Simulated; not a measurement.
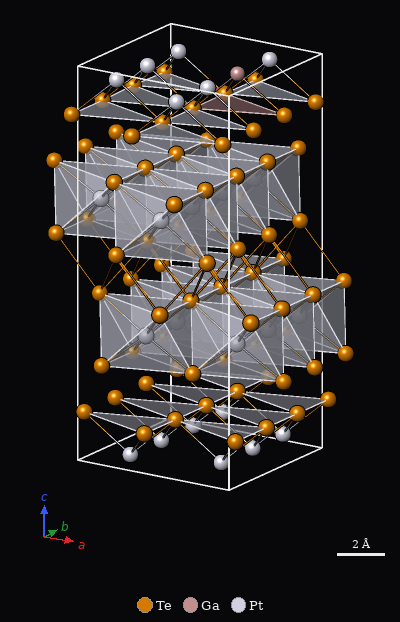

The structure as given in the input (polyhedral view of the cell of the calculation, seen slightly off an axis; polyhedra are completed across the faces of the cell). An atom can appear more than once, as a periodic image.

**Run report: GaPt23Te36, geometry relaxation (part 1 of 4)**

- system: GaPt23Te36 (defect cell, 60 atoms in the cell)
- method: DFT PBE, scalar-relativistic, plane waves, PAW, spin-polarised

The structure derives from an entry of the Crystallography Open Database.

## Output
```
settings of this run that can trade accuracy for cost: output.eigenvalues: false. Do not mix this run's numbers with those of runs without the same settings; the input reference describes each key
Engine: dft, x86_64-unknown-linux-gnu
Pseudopotentials: kind: paw
Pseudopotential: Te, paw, valence charge 16, recommended cutoff 420 eV (normal), Te.paw
Pseudopotential: Ga, paw, valence charge 13, recommended cutoff 420 eV (normal), Ga.paw
Pseudopotential: Pt, paw, valence charge 18, recommended cutoff 420 eV (normal), Pt.paw
Functional definition: PBE
  parameter kappa = 0.804
  parameter beta = 0.06672455060314922
  exchange = pbe_x(kappa = kappa, mu = beta*pi^2/3)
  correlation = pbe_c(beta = beta)
Crystal: 60 atoms, lattice volume = 1412.421 Å³
Basis set: ecut = 420 eV, 27615 PW (Γ), exchange–correlation on 96×162×240 points (8 copies of the dense FFT grid, shifted against one another)
Bands: 604, of which v1, the nominal top of the filled ones, is band 502 counted from 1 (501 counted from 0)
Symmetry: 1 space group operations
Space group: P1 (ITA 1), of the structure as read, at distance tolerance 1.1e-4 Å
Magnetic group: BNS 1.1 (UNI 1), of the structure as read, at distance tolerance 1.1e-4 Å
k-points: 2
Non-local potential: Te, projectors of the file, l = 0: 2, l = 1: 2, l = 2: 2, l = 3: 2
Non-local potential: Ga, projectors of the file, l = 0: 2, l = 1: 2, l = 2: 3, l = 3: 1
Non-local potential: Pt, projectors of the file, l = 0: 3, l = 1: 2, l = 2: 2, l = 3: 1
PAW form: soft (Blöchl's): semilocal exchange-correlation on the pseudo side does not see the compensation charge
PAW one-centre angular grid: Te, 590 points (default); XC on 64 Gauss nodes
PAW one-centre angular grid: Ga, 590 points (default); XC on 64 Gauss nodes
PAW one-centre angular grid: Pt, 590 points (default); XC on 64 Gauss nodes
Initial density: superposition of atomic densities (chi_scale 0.1, normalization cell)
Starting moments: Σ|m| = 3.5 μB on 7 of 60 sites
Initial wavefunctions: pseudopotential atomic-orbital guess
Functional: x = pbe(κ = 0.804, μ = 0.2195149727645171), c = pbe(β = 0.06672455060314922)
SCF iter   1: F=—  HF=-543114.398917 eV  |F-HF|=—  |Δ(HF+E_count)|=         —  Δρ=2.70e-2 (↑2.70e-2 ↓2.70e-2)  dr2=5.23e1  dr2_m=1.35e-1  M=1.798 μB ∫|m|=1.961 μB  β_m=0.30  ethr=3.10e-3  ⟨swp⟩=6.0  Hψ=8899  notcnv=0  defer=50
Mixer restart at iter 1: flushing history
preconditioner: auto → Kerker (q_TF=auto, 2.577 Å⁻¹)  [metal: Δε(μ)=0.034 eV  Ē_g=8.940 eV  σ=0.050 eV  W_gap=0.36  n_scr=406 (ndim 8)  ℏωp=21.2 eV  f_vac=0.004  D(μ)=24.77/eV (n_scr^D=122)]
spin=Collinear: Kerker preconditioning applied to the charge; magnetization (m = ρ↑ − ρ↓) channel mixes plain (no charge-response kernel on spin).
SCF iter   2: F=—  HF=-543110.146126 eV  |F-HF|=—  |Δ(HF+E_count)|=    4.25e0  Δρ=1.65e-2 (↑1.65e-2 ↓1.65e-2)  dr2=2.37e1  dr2_m=8.09e-2  M=1.742 μB ∫|m|=1.854 μB  β_m=0.47  ethr=3.10e-3  ⟨swp⟩=2.0  Hψ=2816  notcnv=0  defer=350
SCF iter   3: F=—  HF=-543108.919628 eV  |F-HF|=—  |Δ(HF+E_count)|=    1.23e0  Δρ=5.72e-3 (↑5.65e-3 ↓5.72e-3)  dr2=8.54e0  dr2_m=2.04e-2  M=1.380 μB ∫|m|=1.452 μB  β_m=0.74  ethr=2.36e-3  ⟨swp⟩=2.0  Hψ=2900  notcnv=0  defer=367
SCF iter   4: F=—  HF=-543108.485634 eV  |F-HF|=—  |Δ(HF+E_count)|=   4.34e-1  Δρ=1.58e-3 (↑1.58e-3 ↓1.52e-3)  dr2=8.85e-1  dr2_m=9.29e-4  M=0.715 μB ∫|m|=0.759 μB  β_m=0.77  ethr=8.51e-4  ⟨swp⟩=2.5  Hψ=2824  notcnv=0  defer=362
SCF iter   5: F=—  HF=-543108.473771 eV  |F-HF|=—  |Δ(HF+E_count)|=   1.19e-2  Δρ=1.00e-3 (↑9.60e-4 ↓1.00e-3)  dr2=2.46e-1  dr2_m=3.17e-4  M=0.480 μB ∫|m|=0.508 μB  β_m=0.78  ethr=8.82e-5  ⟨swp⟩=2.0  Hψ=3019  notcnv=0  defer=362
SCF iter   6: F=—  HF=-543108.472192 eV  |F-HF|=—  |Δ(HF+E_count)|=         —  Δρ=4.55e-4 (↑4.35e-4 ↓4.55e-4)  dr2=1.66e-2  dr2_m=1.01e-4  M=0.347 μB ∫|m|=0.362 μB  β_m=0.78  ethr=2.45e-5  ⟨swp⟩=2.0  Hψ=2436  notcnv=0  defer=362
SCF iter   7: F=—  HF=-543108.470935 eV  |F-HF|=—  |Δ(HF+E_count)|=   1.26e-3  Δρ=2.08e-4 (↑1.88e-4 ↓2.08e-4)  dr2=9.67e-3  dr2_m=5.61e-5  M=0.273 μB ∫|m|=0.283 μB  β_m=0.89  ethr=1.66e-6  ⟨swp⟩=2.0  Hψ=3278  notcnv=0  defer=362
SCF iter   8: F=—  HF=-543108.471463 eV  |F-HF|=—  |Δ(HF+E_count)|=   5.28e-4  Δρ=1.45e-4 (↑1.32e-4 ↓1.45e-4)  dr2=2.29e-3  dr2_m=2.49e-5  M=0.197 μB ∫|m|=0.204 μB  β_m=0.75  ethr=9.64e-7  ⟨swp⟩=2.0  Hψ=3326  notcnv=0  defer=362
SCF iter   9: F=—  HF=-543108.471007 eV  |F-HF|=—  |Δ(HF+E_count)|=   4.56e-4  Δρ=5.80e-5 (↑5.80e-5 ↓5.41e-5)  dr2=2.69e-4  dr2_m=1.16e-5  M=0.137 μB ∫|m|=0.142 μB  β_m=0.75  ethr=2.28e-7  ⟨swp⟩=2.0  Hψ=3336  notcnv=0  defer=362
SCF iter  10: F=—  HF=-543108.471030 eV  |F-HF|=—  |Δ(HF+E_count)|=   2.25e-5  Δρ=3.60e-5 (↑3.60e-5 ↓3.18e-5)  dr2=1.15e-4  dr2_m=7.71e-6  M=0.106 μB ∫|m|=0.109 μB  β_m=0.88  ethr=2.68e-8  ⟨swp⟩=2.0  Hψ=3338  notcnv=0  defer=362
SCF iter  11: F=—  HF=-543108.471067 eV  |F-HF|=—  |Δ(HF+E_count)|=   3.72e-5  Δρ=2.17e-5 (↑2.11e-5 ↓2.17e-5)  dr2=4.13e-5  dr2_m=3.42e-6  M=0.071 μB ∫|m|=0.074 μB  β_m=0.94  ethr=1.15e-8  ⟨swp⟩=2.0  Hψ=3731  notcnv=0  defer=362
SCF iter  12: F=—  HF=-543108.471073 eV  |F-HF|=—  |Δ(HF+E_count)|=   6.40e-6  Δρ=1.52e-5 (↑1.52e-5 ↓1.47e-5)  dr2=1.30e-5  dr2_m=1.44e-6  M=0.051 μB ∫|m|=0.053 μB  β_m=0.94  ethr=4.12e-9  ⟨swp⟩=1.0  Hψ=6395  notcnv=0
SCF iter  13: F=-543108.471073 eV  HF=-543108.471077 eV  |F-HF|=4.33e-6  |Δ(HF+E_count)|=   3.85e-6  Δρ=9.71e-6 (↑8.79e-6 ↓9.71e-6)  dr2=5.89e-6  dr2_m=5.92e-7  M=0.033 μB ∫|m|=0.034 μB  ethr=1.30e-9  ⟨swp⟩=3.0  Hψ=4555  notcnv=0
WARN: the starting moments were not kept: the SCF closed with an absolute magnetisation of 3.4e-2 μB, where they sum to 3.5 μB in size (7 sites). That is at most 0.1 of that sum. Measured as dr2_m measures the in/out step, that magnetisation stands 8.8e-6 eV from none, at or under the dr2_threshold of 6.3e-5 eV: it is no larger than a step whose dr2_m would equal this threshold. The system may hold no moment; this SCF shows only that its start led to no more than that. To try another start: raise the starting moments (crystal.atoms[].spin, magnetization.per_species, magnetization.initial_magnetization, or on a non-collinear deck that types none of these the spinor_matrix: blocks that start its atoms; where the total moment is fixed, keep their sum and leave initial_magnetization as it is; typed ones take the place of any that the run laid by itself, positive ones on a crystal's lanthanoids without a Hubbard term where scf.initial_density.shell_occupations: [] is typed) or, if the notice of its spin-set hold's release reads "site moments contracting" or "site moments show no strong build", lengthen the hold (scf.mixing.spin_hold: { on: { confirm: 4 } }). Each may lead to a state that holds a moment. A second SCF, from the converged charge density, with the starting moments and any scf.initial_density.shell_occupations laid on it anew, would have followed, and was not run: the deck does not ask for one (magnetization.retry_lost_moments is false, the default). To let it run, set magnetization.retry_lost_moments: true and run the deck again, where that key's refused combinations let it; where memory then withholds it, that run's warning says so.
SCF 1 converged in 13 iterations: F = -543108.471073 eV  dr2 = 5.89e-6
  greatest PAW one-centre occupation: 1.000 electrons in one spin orbital (limit 2), on the Pt atom at site 54 (counted from 0), in its partial waves of l = 0
relax step   1: F+E_penalty+E_count = -543108.47107280 eV  Δ(F+E_penalty+E_count) = +0.000e0 eV  max|allowed force component| = 1.402e0 eV/Å  Δτ_max = 0.0000 Å  (13 SCF iters, dr2 threshold 6.25e-5 eV, accepted)
Initial density: handed on by an earlier stage of this run
Starting moments: Σ|m| = 3.5 μB on 7 of 60 sites; this step starts from the density that it was given
Initial wavefunctions: those handed on with the density
iter 1 solved again at ethr=4.67e-4 eV; its pass at ethr=3.10e-3 eV (dr2=4.69e0 eV) is discarded
SCF iter   1: F=—  HF=-543111.118852 eV  |F-HF|=—  |Δ(HF+E_count)|=         —  Δρ=6.03e-3 (↑5.74e-3 ↓6.03e-3)  dr2=4.68e0  dr2_m=7.48e-2  M=-0.000 μB ∫|m|=0.089 μB  β_m=0.30  ethr=4.67e-4  ⟨swp⟩=1.5  Hψ=8874  notcnv=0  defer=350
preconditioner: auto → Kerker (q_TF=auto, 2.577 Å⁻¹)  [metal: Δε(μ)=0.006 eV  Ē_g=9.081 eV  σ=0.050 eV  W_gap=0.07  n_scr=406 (ndim 8)  ℏωp=21.2 eV  f_vac=0.011  D(μ)=53.42/eV (n_scr^D=418)]
spin=Collinear: Kerker preconditioning applied to the charge; magnetization (m = ρ↑ − ρ↓) channel mixes plain (no charge-response kernel on spin).
SCF iter   2: F=—  HF=-543111.083974 eV  |F-HF|=—  |Δ(HF+E_count)|=   3.49e-2  Δρ=4.41e-3 (↑4.21e-3 ↓4.41e-3)  dr2=3.16e0  dr2_m=3.79e-2  M=0.001 μB ∫|m|=0.069 μB  β_m=0.65  ethr=4.67e-4  ⟨swp⟩=1.0  Hψ=2416  notcnv=0  defer=350
SCF iter   3: F=—  HF=-543110.986171 eV  |F-HF|=—  |Δ(HF+E_count)|=   9.78e-2  Δρ=7.44e-4 (↑7.26e-4 ↓7.44e-4)  dr2=5.91e-1  dr2_m=4.63e-4  M=0.004 μB ∫|m|=0.008 μB  β_m=0.64  ethr=3.15e-4  ⟨swp⟩=2.0  Hψ=2469  notcnv=0  defer=350
SCF iter   4: F=—  HF=-543110.964013 eV  |F-HF|=—  |Δ(HF+E_count)|=   2.22e-2  Δρ=8.15e-4 (↑7.74e-4 ↓8.15e-4)  dr2=1.15e-1  dr2_m=1.30e-3  M=0.003 μB ∫|m|=0.010 μB  β_m=0.82  ethr=5.89e-5  ⟨swp⟩=1.0  Hψ=2416  notcnv=0  defer=350
SCF iter   5: F=—  HF=-543110.964906 eV  |F-HF|=—  |Δ(HF+E_count)|=   8.93e-4  Δρ=2.27e-4 (↑2.25e-4 ↓2.27e-4)  dr2=7.42e-3  dr2_m=3.68e-6  M=0.001 μB ∫|m|=0.002 μB  β_m=0.81  ethr=1.15e-5  ⟨swp⟩=1.8  Hψ=2522  notcnv=0  defer=350
SCF iter   6: F=—  HF=-543110.964715 eV  |F-HF|=—  |Δ(HF+E_count)|=   1.91e-4  Δρ=1.20e-4 (↑1.20e-4 ↓1.20e-4)  dr2=2.51e-3  dr2_m=1.90e-6  M=0.001 μB ∫|m|=0.001 μB  β_m=0.78  ethr=7.40e-7  ⟨swp⟩=2.0  Hψ=4455  notcnv=0  defer=350
SCF iter   7: F=—  HF=-543110.964442 eV  |F-HF|=—  |Δ(HF+E_count)|=   2.74e-4  Δρ=4.54e-5 (↑4.54e-5 ↓4.48e-5)  dr2=3.44e-4  dr2_m=2.31e-7  M=0.000 μB ∫|m|=0.000 μB  β_m=0.75  ethr=2.50e-7  ⟨swp⟩=2.0  Hψ=3336  notcnv=0  defer=350
SCF iter   8: F=—  HF=-543110.964474 eV  |F-HF|=—  |Δ(HF+E_count)|=   3.26e-5  Δρ=2.78e-5 (↑2.74e-5 ↓2.78e-5)  dr2=9.13e-5  dr2_m=1.11e-7  M=0.000 μB ∫|m|=0.000 μB  β_m=0.70  ethr=3.43e-8  ⟨swp⟩=2.0  Hψ=3336  notcnv=0  defer=350
SCF iter   9: F=—  HF=-543110.964532 eV  |F-HF|=—  |Δ(HF+E_count)|=   5.74e-5  Δρ=2.36e-5 (↑2.36e-5 ↓2.35e-5)  dr2=1.39e-4  dr2_m=6.10e-10  M=0.000 μB ∫|m|=0.000 μB  β_m=0.85  ethr=9.10e-9  ⟨swp⟩=2.0  Hψ=3216  notcnv=0  defer=350
SCF iter  10: F=-543110.964504 eV  HF=-543110.964523 eV  |F-HF|=1.92e-5  |Δ(HF+E_count)|=   9.18e-6  Δρ=9.51e-6 (↑9.51e-6 ↓9.45e-6)  dr2=2.29e-5  dr2_m=3.97e-9  M=0.000 μB ∫|m|=0.000 μB  ethr=9.10e-9  ⟨swp⟩=2.0  Hψ=5062  notcnv=0
the starting moments were not kept: the SCF closed with an absolute magnetisation of 9.1e-5 μB, where they sum to 3.5 μB in size (7 sites). That is at most 0.1 of that sum. Measured as dr2_m measures the in/out step, that magnetisation stands 5.6e-11 eV from none, at or under the dr2_threshold of 1.0e-4 eV: it is no larger than a step whose dr2_m would equal this threshold.
SCF 2 converged in 10 iterations: F = -543110.964504 eV  dr2 = 2.29e-5
[... from here on the iterations of each SCF are left out, up to the last one ...]
relax step   2: F+E_penalty+E_count = -543110.96450353 eV  Δ(F+E_penalty+E_count) = -2.493e0 eV  max|allowed force component| = 9.660e-1 eV/Å  Δτ_max = 0.1948 Å  (10 SCF iters, dr2 threshold 1.00e-4 eV, accepted)
preconditioner: auto → Kerker (q_TF=auto, 2.577 Å⁻¹)  [metal: Δε(μ)=0.018 eV  Ē_g=9.127 eV  σ=0.050 eV  W_gap=0.20  n_scr=406 (ndim 8)  ℏωp=21.2 eV  f_vac=0.012  D(μ)=54.25/eV (n_scr^D=420)]
spin=Collinear: Kerker preconditioning applied to the charge; magnetization (m = ρ↑ − ρ↓) channel mixes plain (no charge-response kernel on spin).
the starting moments were not kept: the SCF closed with an absolute magnetisation of 3.9e-4 μB, where they sum to 3.5 μB in size (7 sites). That is at most 0.1 of that sum. Measured as dr2_m measures the in/out step, that magnetisation stands 1.0e-9 eV from none, at or under the dr2_threshold of 5.8e-5 eV: it is no larger than a step whose dr2_m would equal this threshold.
SCF 3 converged in 8 iterations: F = -543111.181101 eV  dr2 = 1.29e-5
relax step   3: F+E_penalty+E_count = -543111.18110098 eV  Δ(F+E_penalty+E_count) = -2.166e-1 eV  max|allowed force component| = 6.410e-1 eV/Å  Δτ_max = 0.1058 Å  (8 SCF iters, dr2 threshold 5.83e-5 eV, accepted)
preconditioner: auto → Kerker (q_TF=auto, 2.577 Å⁻¹)  [metal: Δε(μ)=0.010 eV  Ē_g=9.093 eV  σ=0.050 eV  W_gap=0.11  n_scr=406 (ndim 8)  ℏωp=21.2 eV  f_vac=0.011  D(μ)=59.05/eV (n_scr^D=476)]
spin=Collinear: Kerker preconditioning applied to the charge; magnetization (m = ρ↑ − ρ↓) channel mixes plain (no charge-response kernel on spin).
the starting moments were not kept: the SCF closed with an absolute magnetisation of 1.4e-4 μB, where they sum to 3.5 μB in size (7 sites). That is at most 0.1 of that sum. Measured as dr2_m measures the in/out step, that magnetisation stands 1.3e-10 eV from none, at or under the dr2_threshold of 1.0e-4 eV: it is no larger than a step whose dr2_m would equal this threshold.
SCF 4 converged in 8 iterations: F = -543111.328248 eV  dr2 = 2.54e-5
relax step   4: F+E_penalty+E_count = -543111.32824779 eV  Δ(F+E_penalty+E_count) = -1.471e-1 eV  max|allowed force component| = 2.985e-1 eV/Å  Δτ_max = 0.1230 Å  (8 SCF iters, dr2 threshold 1.00e-4 eV, accepted)
preconditioner: auto → Kerker (q_TF=auto, 2.236 Å⁻¹)  [metal: Δε(μ)=0.005 eV  Ē_g=9.099 eV  σ=0.050 eV  W_gap=0.06  n_scr=272 (ndim 8)  ℏωp=21.2 eV  f_vac=0.011  D(μ)=57.33/eV (n_scr^D=450)]
spin=Collinear: Kerker preconditioning applied to the charge; magnetization (m = ρ↑ − ρ↓) channel mixes plain (no charge-response kernel on spin).
the starting moments were not kept: the SCF closed with an absolute magnetisation of 7.0e-4 μB, where they sum to 3.5 μB in size (7 sites). That is at most 0.1 of that sum. Measured as dr2_m measures the in/out step, that magnetisation stands 3.3e-9 eV from none, at or under the dr2_threshold of 1.9e-5 eV: it is no larger than a step whose dr2_m would equal this threshold.
SCF 5 converged in 7 iterations: F = -543111.554549 eV  dr2 = 1.90e-5
relax step   5: F+E_penalty+E_count = -543111.55454949 eV  Δ(F+E_penalty+E_count) = -2.263e-1 eV  max|allowed force component| = 1.050e-1 eV/Å  Δτ_max = 0.1019 Å  (7 SCF iters, dr2 threshold 1.93e-5 eV, accepted)
preconditioner: auto → Kerker (q_TF=auto, 2.236 Å⁻¹)  [metal: Δε(μ)=0.017 eV  Ē_g=9.096 eV  σ=0.050 eV  W_gap=0.18  n_scr=272 (ndim 8)  ℏωp=21.2 eV  f_vac=0.011  D(μ)=57.72/eV (n_scr^D=460)]
spin=Collinear: Kerker preconditioning applied to the charge; magnetization (m = ρ↑ − ρ↓) channel mixes plain (no charge-response kernel on spin).
the starting moments were not kept: the SCF closed with an absolute magnetisation of 3.5e-5 μB, where they sum to 3.5 μB in size (7 sites). That is at most 0.1 of that sum. Measured as dr2_m measures the in/out step, that magnetisation stands 8.1e-12 eV from none, at or under the dr2_threshold of 1.0e-7 eV: it is no larger than a step whose dr2_m would equal this threshold.
SCF 6 converged in 9 iterations: F = -543111.569791 eV  dr2 = 6.43e-8
relax step   6: F+E_penalty+E_count = -543111.56979118 eV  Δ(F+E_penalty+E_count) = -1.524e-2 eV  max|allowed force component| = 6.661e-2 eV/Å  Δτ_max = 0.0234 Å  (9 SCF iters, accepted)
SCF iter   1: F=—  HF=-543111.570386 eV  |F-HF|=—  |Δ(HF+E_count)|=         —  Δρ=4.66e-4 (↑3.85e-4 ↓4.66e-4)  dr2=2.38e-3  dr2_m=7.80e-4  M=0.000 μB ∫|m|=0.005 μB  β_m=0.65  ethr=2.34e-6  ⟨swp⟩=4.0  Hψ=3858  notcnv=0  defer=374
preconditioner: auto → Kerker (q_TF=auto, 2.236 Å⁻¹)  [metal: Δε(μ)=0.017 eV  Ē_g=9.094 eV  σ=0.050 eV  W_gap=0.19  n_scr=272 (ndim 8)  ℏωp=21.2 eV  f_vac=0.011  D(μ)=57.29/eV (n_scr^D=450)]
spin=Collinear: Kerker preconditioning applied to the charge; magnetization (m = ρ↑ − ρ↓) channel mixes plain (no charge-response kernel on spin).
SCF iter   2: F=—  HF=-543111.572173 eV  |F-HF|=—  |Δ(HF+E_count)|=   1.79e-3  Δρ=1.77e-4 (↑1.53e-4 ↓1.77e-4)  dr2=4.24e-4  dr2_m=1.02e-4  M=0.000 μB ∫|m|=0.002 μB  β_m=0.65  ethr=2.37e-7  ⟨swp⟩=2.0  Hψ=3581  notcnv=0  defer=374
SCF iter   3: F=—  HF=-543111.572242 eV  |F-HF|=—  |Δ(HF+E_count)|=   6.89e-5  Δρ=2.83e-5 (↑2.83e-5 ↓2.78e-5)  dr2=6.61e-5  dr2_m=1.30e-7  M=0.000 μB ∫|m|=0.001 μB  β_m=0.61  ethr=4.23e-8  ⟨swp⟩=2.0  Hψ=4306  notcnv=0  defer=374
SCF iter   4: F=—  HF=-543111.572237 eV  |F-HF|=—  |Δ(HF+E_count)|=   4.99e-6  Δρ=1.20e-5 (↑1.12e-5 ↓1.20e-5)  dr2=1.32e-5  dr2_m=1.43e-7  M=0.000 μB ∫|m|=0.001 μB  β_m=0.81  ethr=6.59e-9  ⟨swp⟩=2.0  Hψ=4246  notcnv=0  defer=374
SCF iter   5: F=—  HF=-543111.572238 eV  |F-HF|=—  |Δ(HF+E_count)|=   6.93e-7  Δρ=4.33e-6 (↑4.31e-6 ↓4.33e-6)  dr2=2.11e-6  dr2_m=3.13e-9  M=0.000 μB ∫|m|=0.000 μB  β_m=0.77  ethr=1.31e-9  ⟨swp⟩=2.0  Hψ=3338  notcnv=0  defer=374
SCF iter   6: F=—  HF=-543111.572238 eV  |F-HF|=—  |Δ(HF+E_count)|=   3.40e-8  Δρ=2.00e-6 (↑2.00e-6 ↓2.00e-6)  dr2=5.91e-7  dr2_m=1.01e-10  M=0.000 μB ∫|m|=0.000 μB  β_m=0.80  ethr=2.11e-10  ⟨swp⟩=2.0  Hψ=3704  notcnv=0  defer=374
SCF iter   7: F=—  HF=-543111.572238 eV  |F-HF|=—  |Δ(HF+E_count)|=   1.79e-8  Δρ=7.74e-7 (↑7.73e-7 ↓7.74e-7)  dr2=1.21e-7  dr2_m=1.42e-11  M=0.000 μB ∫|m|=0.000 μB  β_m=0.81  ethr=5.89e-11  ⟨swp⟩=2.0  Hψ=3060  notcnv=0  defer=374
SCF iter   8: F=-543111.572238 eV  HF=-543111.572238 eV  |F-HF|=5.59e-8  |Δ(HF+E_count)|=   1.26e-8  Δρ=7.21e-7 (↑7.20e-7 ↓7.21e-7)  dr2=6.73e-8  dr2_m=3.46e-12  M=0.000 μB ∫|m|=0.000 μB  ethr=9.97e-12  ⟨swp⟩=1.0  Hψ=6490  notcnv=0
the starting moments were not kept: the SCF closed with an absolute magnetisation of 2.8e-5 μB, where they sum to 3.5 μB in size (7 sites). That is at most 0.1 of that sum. Measured as dr2_m measures the in/out step, that magnetisation stands 5.1e-12 eV from none, at or under the dr2_threshold of 1.0e-7 eV: it is no larger than a step whose dr2_m would equal this threshold.
SCF 7 converged in 8 iterations: F = -543111.572238 eV  dr2 = 6.73e-8
relax step   7: F+E_penalty+E_count = -543111.57223759 eV  Δ(F+E_penalty+E_count) = -2.446e-3 eV  max|allowed force component| = 3.366e-2 eV/Å  Δτ_max = 0.0123 Å  (8 SCF iters, accepted)
```

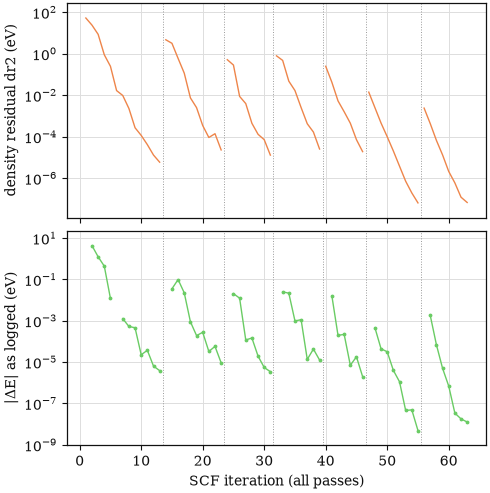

Convergence of the self-consistent field: density residual dr2 and size of the energy change against the SCF iteration. The dotted lines part the SCF passes of the relaxation: geometry steps, rejected trials and re-solves on a re-selected basis. The 7 passes take 7 to 13 iterations each, 63 in all.

Timing: the run behind this (60 atoms in its input) took 12 min on 8 threads of AMD EPYC 7R43 (Zen 3), with a peak memory of 11 GiB. Command: `dft run input.yaml --threads 8 --pin off --max-ram 16384MiB --backend cpu --events-out ev --progress --plain --runs-dir out`. The host was shared with other jobs. The program was a development build.
